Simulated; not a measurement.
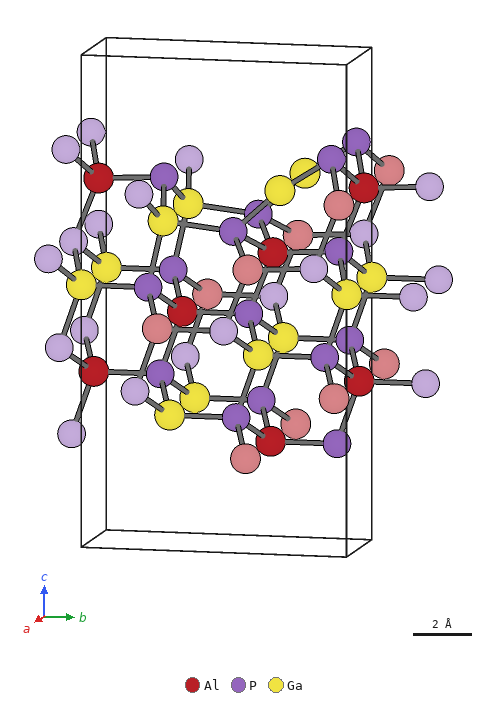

**Figure 1.** The structure (ball-and-stick view of the cell of the calculation, with the vacuum cut short, seen slightly off an axis; neighbours outside the cell are drawn fainter).

**Run report: AlGaP₂, single-point calculation (part 1 of 2)**

System: AlGaP₂ (slab, 20 atoms in the cell).
Method: DFT PBEsol, scalar-relativistic, plane waves, PAW, no spin polarisation.

The structure derives from a Materials Project entry. It belongs to a series of runs on one base structure; here: clean surface. Figures and captions count atoms from 1; the log counts them from 0 in places.

**Input file**
```yaml
crystal:
  lattice:
    - [3.86549234, 0.0, 0.0]
    - [0.0, 9.46212348, 0.0]
    - [0.0, 0.0, 30.029328799]
  atoms:
    - { symbol: Al, position: [0.5, 0.66689081, 0.3330077761] }
    - { symbol: P, position: [0.5, 0.91676076, 0.3330658521] }
    - { symbol: P, position: [0.0, 0.58391166, 0.3700590924] }
    - { symbol: Ga, position: [0.0, 0.33378161, 0.3701171592] }
    - { symbol: Al, position: [0.5, 0.00067242, 0.4072265423] }
    - { symbol: P, position: [0.5, 0.25054237, 0.407284609] }
    - { symbol: P, position: [0.0, 0.91769327, 0.4442778586] }
    - { symbol: Ga, position: [0.0, 0.66756322, 0.4443359254] }
    - { symbol: Al, position: [0.5, 0.33445403, 0.4814453085] }
    - { symbol: P, position: [0.5, 0.58432398, 0.4815033752] }
    - { symbol: P, position: [0.0, 0.2521859641, 0.5188530572] }
    - { symbol: Ga, position: [0.0, 0.0008551686, 0.5189184423] }
    - { symbol: Al, position: [0.5, 0.6756707623, 0.5542147944] }
    - { symbol: P, position: [0.5, 0.9242455168, 0.5585154357] }
    - { symbol: P, position: [0.0, 0.572983088, 0.5879902031] }
    - { symbol: Ga, position: [0.0, 0.3090881469, 0.597303927] }
    - { symbol: Al, position: [0.5, 0.0189315959, 0.6339843538] }
    - { symbol: P, position: [0.5, 0.2653236462, 0.6381998607] }
    - { symbol: P, position: [0.0, 0.9427282551, 0.6767514465] }
    - { symbol: Ga, position: [0.0, 0.7489770048, 0.6379197201] }
basis:
  ecutwfc: 420.0
  fft_grid_basis: typed
kpoints:
  mp_grid: { grid: [15, 7, 1] }
hamiltonian:
  xc: pbesol
  pseudopotentials: { kind: paw }
scf:
  occupations: { method: gaussian, width: 0.05 }
output:
  forces: true
  eigenvalues: true
  band_densities:
    - { e_range: [-2.0, -1.0] }
    - { e_range: [-1.0, -0.5] }
    - { e_range: [-0.5, -0.25] }
    - { e_range: [-0.25, 0.0] }
    - { e_range: [0.0, 0.25] }
    - { e_range: [0.25, 0.5] }
    - { e_range: [0.5, 1.0] }
    - { e_range: [1.0, 1.5] }
  band_residual_tolerance: 1.0e-05
  write_potential: true
  elf: true
  write_density: true
  volumetric_format: npy
efield:
  axis: 3
  dipole_correction: true
  ramp_width: 0.04
checkpoint:
  read: start.run
  write: ck
  compress: false
  write_wavefunctions: false
  write_every: 100000
```

Machine: 2 threads of Intel Xeon (Sapphire Rapids), 64 GiB of memory available, shared host.

Command:
```bash
dft run input.yaml --threads 2 --pin off --max-ram 4423MiB --backend cpu --events-out ev --progress --plain --runs-dir out
```

**Output**
```
Engine: dft, x86_64-unknown-linux-gnu
Pseudopotentials: kind: paw
Pseudopotential: Al, paw, valence charge 3, recommended cutoff 420 eV (normal), Al.paw
Pseudopotential: P, paw, valence charge 5, recommended cutoff 420 eV (normal), P.paw
Pseudopotential: Ga, paw, valence charge 13, recommended cutoff 420 eV (normal), Ga.paw
Functional definition: PBEsol
  exchange = pbesol_x
  correlation = pbesol_c
Crystal: 20 atoms, lattice volume = 1098.346 Å³
Basis set: ecut = 420 eV, 21487 PW (Γ), exchange–correlation on 54×128×432 points (8 copies of the dense FFT grid, shifted against one another)
Bands: 85, of which v1, the nominal top of the filled ones, is band 65 counted from 1 (64 counted from 0)
Symmetry: 2 space group operations
Space group: Pm (ITA 6), of the structure as read, at distance tolerance 1.0e-4 Å
k-points: 32 of 105 (time reversal used)
Non-local potential: Al, projectors of the file, l = 0: 2, l = 1: 2, l = 2: 1
Non-local potential: P, projectors of the file, l = 0: 2, l = 1: 2, l = 2: 2
Non-local potential: Ga, projectors of the file, l = 0: 2, l = 1: 2, l = 2: 3, l = 3: 1
PAW form: soft (Blöchl's): semilocal exchange-correlation on the pseudo side does not see the compensation charge
PAW frozen core: Al, regenerated for the run's functional, and the local potential with it (the file was generated under x = pbe(κ = 0.804, μ = 0.2195149727645171), c = pbe(β = 0.06672455060314922))
PAW frozen core: P, regenerated for the run's functional, and the local potential with it (the file was generated under x = pbe(κ = 0.804, μ = 0.2195149727645171), c = pbe(β = 0.06672455060314922))
PAW frozen core: Ga, regenerated for the run's functional, and the local potential with it (the file was generated under x = pbe(κ = 0.804, μ = 0.2195149727645171), c = pbe(β = 0.06672455060314922))
PAW one-centre angular grid: Al, 110 points (default); XC on 64 Gauss nodes
PAW one-centre angular grid: P, 110 points (default); XC on 64 Gauss nodes
PAW one-centre angular grid: Ga, 590 points (default); XC on 64 Gauss nodes
Initial density: read from a saved state, or passed on in memory by an earlier SCF of this step, an earlier step, the calling program or the single point that the run made first
Initial wavefunctions: pseudopotential atomic-orbital guess
Functional: x = pbesol(κ = 0.804, μ = 0.12345679012345678), c = pbesol(β = 0.046)
iter 1 solved again at ethr=2.74e-5 eV; its pass at ethr=3.10e-3 eV (dr2=3.56e-2 eV) is discarded
SCF iter   1: F=—  HF=-28741.641057 eV  |F-HF|=—  |Δ(HF+E_count)|=         —  Δρ=6.65e-4  dr2=2.71e-2  ethr=2.74e-5  p=-0.169 e·Å  D=-2.78e-2 V/Å  ΔV_dip=0.84 eV  dr2_dipole=7.82e-5  V_vac-E_F(+/−)=4.88/4.05 eV  ⟨swp⟩=5.2  Hψ=19816  notcnv=0
efield: sawtooth ramp at fractional position 0.9800 (handed on by an earlier solve), width 0.0400; the density the first Hamiltonian is built on has a dipole p = -0.169 e·Å; the dipole correction subtracts the counter field D = -2.78e-2 V/Å, which shifts the + side's vacuum level by +0.84 eV against the − side's; the planar-averaged density in the ramp window peaks in size at 3.3e-6 e/Å³
preconditioner: auto → LDOS  [metal: Δε(μ)=0.017 eV  Ē_g=11.677 eV  σ=0.050 eV  W_gap=0.18  n_scr=124 (ndim 8)  ℏωp=12.8 eV  f_vac=0.573  D(μ)=7.30/eV (n_scr^D=28)  β→1.0]
SCF iter   2: F=—  HF=-28741.636696 eV  |F-HF|=—  |Δ(HF+E_count)|=   4.36e-3  Δρ=2.40e-4  dr2=2.00e-3  ethr=2.08e-5  p=-0.168 e·Å  D=-2.77e-2 V/Å  ΔV_dip=0.83 eV  dr2_dipole=7.19e-5  V_vac-E_F(+/−)=4.89/4.06 eV  ⟨swp⟩=2.0  Hψ=3832  notcnv=0
SCF iter   3: F=—  HF=-28741.636626 eV  |F-HF|=—  |Δ(HF+E_count)|=   7.00e-5  Δρ=1.39e-4  dr2=1.15e-3  ethr=1.54e-6  p=-0.167 e·Å  D=-2.75e-2 V/Å  ΔV_dip=0.82 eV  dr2_dipole=2.15e-4  V_vac-E_F(+/−)=4.88/4.06 eV  ⟨swp⟩=2.0  Hψ=4155  notcnv=0
SCF iter   4: F=—  HF=-28741.636538 eV  |F-HF|=—  |Δ(HF+E_count)|=   8.82e-5  Δρ=8.76e-5  dr2=4.42e-4  ethr=8.85e-7  p=-0.168 e·Å  D=-2.77e-2 V/Å  ΔV_dip=0.83 eV  dr2_dipole=4.59e-5  V_vac-E_F(+/−)=4.89/4.06 eV  ⟨swp⟩=2.3  Hψ=4359  notcnv=0
SCF iter   5: F=—  HF=-28741.636511 eV  |F-HF|=—  |Δ(HF+E_count)|=   2.75e-5  Δρ=5.78e-5  dr2=2.08e-4  ethr=3.40e-7  p=-0.167 e·Å  D=-2.76e-2 V/Å  ΔV_dip=0.83 eV  dr2_dipole=5.10e-5  V_vac-E_F(+/−)=4.89/4.06 eV  ⟨swp⟩=2.2  Hψ=3908  notcnv=0
SCF iter   6: F=—  HF=-28741.636486 eV  |F-HF|=—  |Δ(HF+E_count)|=   2.41e-5  Δρ=2.62e-5  dr2=4.43e-5  ethr=1.60e-7  p=-0.168 e·Å  D=-2.77e-2 V/Å  ΔV_dip=0.83 eV  dr2_dipole=7.64e-6  V_vac-E_F(+/−)=4.89/4.06 eV  ⟨swp⟩=2.1  Hψ=3422  notcnv=0
SCF iter   7: F=—  HF=-28741.636457 eV  |F-HF|=—  |Δ(HF+E_count)|=   2.96e-5  Δρ=1.02e-5  dr2=4.25e-6  ethr=3.41e-8  p=-0.168 e·Å  D=-2.77e-2 V/Å  ΔV_dip=0.83 eV  dr2_dipole=6.23e-8  V_vac-E_F(+/−)=4.89/4.06 eV  ⟨swp⟩=2.0  Hψ=3491  notcnv=0
SCF iter   8: F=—  HF=-28741.636457 eV  |F-HF|=—  |Δ(HF+E_count)|=   2.82e-7  Δρ=5.99e-6  dr2=1.51e-6  ethr=3.27e-9  p=-0.169 e·Å  D=-2.78e-2 V/Å  ΔV_dip=0.83 eV  dr2_dipole=9.45e-9  V_vac-E_F(+/−)=4.89/4.06 eV  ⟨swp⟩=2.5  Hψ=4568  notcnv=0
SCF iter   9: F=—  HF=-28741.636457 eV  |F-HF|=—  |Δ(HF+E_count)|=   2.11e-7  Δρ=3.44e-6  dr2=5.40e-7  ethr=1.16e-9  p=-0.169 e·Å  D=-2.78e-2 V/Å  ΔV_dip=0.83 eV  dr2_dipole=4.97e-9  V_vac-E_F(+/−)=4.89/4.06 eV  ⟨swp⟩=2.1  Hψ=3566  notcnv=0
SCF iter  10: F=—  HF=-28741.636457 eV  |F-HF|=—  |Δ(HF+E_count)|=   3.60e-8  Δρ=2.17e-6  dr2=2.18e-7  ethr=4.15e-10  p=-0.169 e·Å  D=-2.78e-2 V/Å  ΔV_dip=0.83 eV  dr2_dipole=8.43e-9  V_vac-E_F(+/−)=4.89/4.06 eV  ⟨swp⟩=2.0  Hψ=3318  notcnv=0
SCF iter  11: F=-28741.636457 eV  HF=-28741.636457 eV  |F-HF|=1.01e-8  |Δ(HF+E_count)|=   1.87e-8  Δρ=1.35e-6  dr2=7.77e-8  ethr=7.69e-11  p=-0.169 e·Å  D=-2.78e-2 V/Å  ΔV_dip=0.83 eV  dr2_dipole=6.82e-12  V_vac-E_F(+/−)=4.89/4.06 eV  ⟨swp⟩=25.2  Hψ=27010  notcnv=0
SCF 1 converged in 11 iterations: F = -28741.636457 eV  dr2 = 7.77e-8
  greatest PAW one-centre occupation: 0.995 electrons in one spin orbital (limit 2), on the Ga atom at site 19 (counted from 0), in its partial waves of l = 2
```

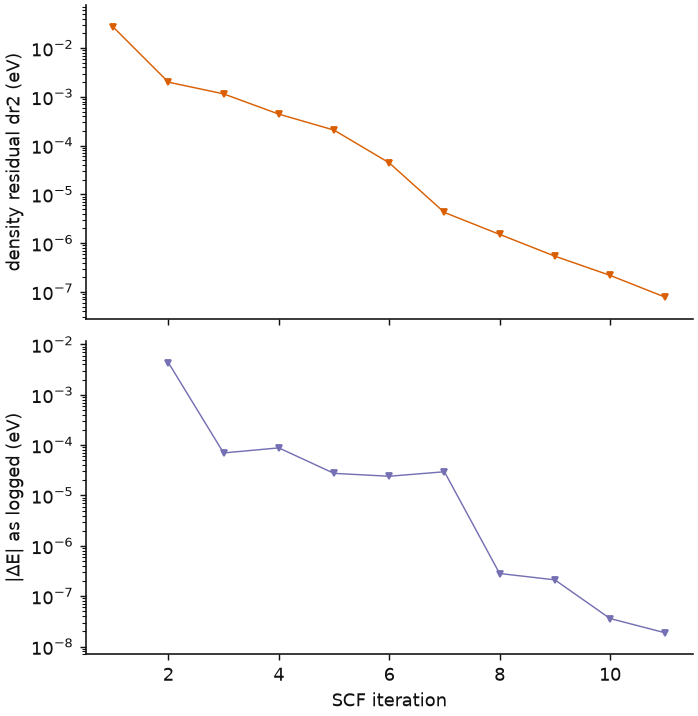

**Figure 2.** Convergence of the self-consistent field: density residual dr2 and size of the energy change against the SCF iteration. The residual falls at every step.

```
WARN: The output density's exchange-correlation potential varies sharply where the density is thin. Do not read a vacuum level from v_tot or v_xc, or from such a field of the output density. On a cell that repeats whose density bears no net charge and no dipole along the vacuum's axis use v_es (v_loc + v_h of the components); under efield.dipole_correction with no amplitude use v_es + v_field, which holds any external_charges[].barrier, or the levels of the report's work_function block, which leave it out; under a non-zero efield.amplitude the vacuum is tilted and has no level; on a cell that repeats and bears such a dipole with no correction it is tilted too, and efield.dipole_correction with no amplitude gives each side of its ramp a level where efield: is served; in a cell that repeats whose density bears a net charge (total_charge, or a fill off its count) it is curved and has none; of a slab under crystal.periodic whose density bears no net charge use v_es, which has a level on each side, short of where the two are joined; of another it falls or rises all the way out and has none; of a slab beside external_charges read slab_vacuum_level instead, which it has where they leave it neutral. The grid or the basis barely resolves most such structure, and the values can differ between equally converged runs; as a rule a tighter scf.convergence.dr2_threshold does not remove it. Where the density itself ripples (under the LDA too) a higher basis.ecutwfc lessens it. The files hold the spikes' plane waves up to the density's cutoff. Files: v_tot_of_output_density and the like, and their columns of v_z.tsv (output.write_potential); v_xc_of_output_density and the like, and their columns of v_comp_z.tsv (output.write_potential_components). Measured: with its Gaussian average of σ = 0.25 Å subtracted twice, the exchange-correlation potential is over 0.1 eV at 62 of the grid points where the equally averaged density (valence and model cores) is under 1e-3 e/Å³, and 0.159 eV at the most among them, at an averaged density of 9.2e-4 e/Å³. The input density's (outcome.potential() and, of a run that writes arrays, v_tot and v_xc) is over 0.1 eV, so measured, at 66 points of its own thin density, 0.159 eV at the most. See output.write_potential in the manual, Limitations
SCF converged after 11 iterations
Free energy (F): -28741.636457 eV
Harris-Foulkes:  -28741.636457 eV  (|F-HF|=1.01e-8)
Internal energy: -28741.627443 eV  (E = F + TS)
E sigma→0 (E₀):  -28741.631950 eV
Entropy (-TS):   -0.009014 eV (-0.451 meV/atom)
Fermi energy:    -0.282308 eV
Dipole field:    D = -0.027783 V/Å  (p = -0.168637 e·Å, saw-weighted, corrected)
Work function:   Φ+ = 4.8897 eV   Φ− = 4.0554 eV
Levels:          The Fermi level and band energies are counted from a zero that moves with the ramp; work functions are not
```

The run behind this (20 atoms in its input) needed 3.8 min (wall time) on 2 threads of Intel Xeon Platinum 8488C (Sapphire Rapids). The machine was shared, and the program was a development build.
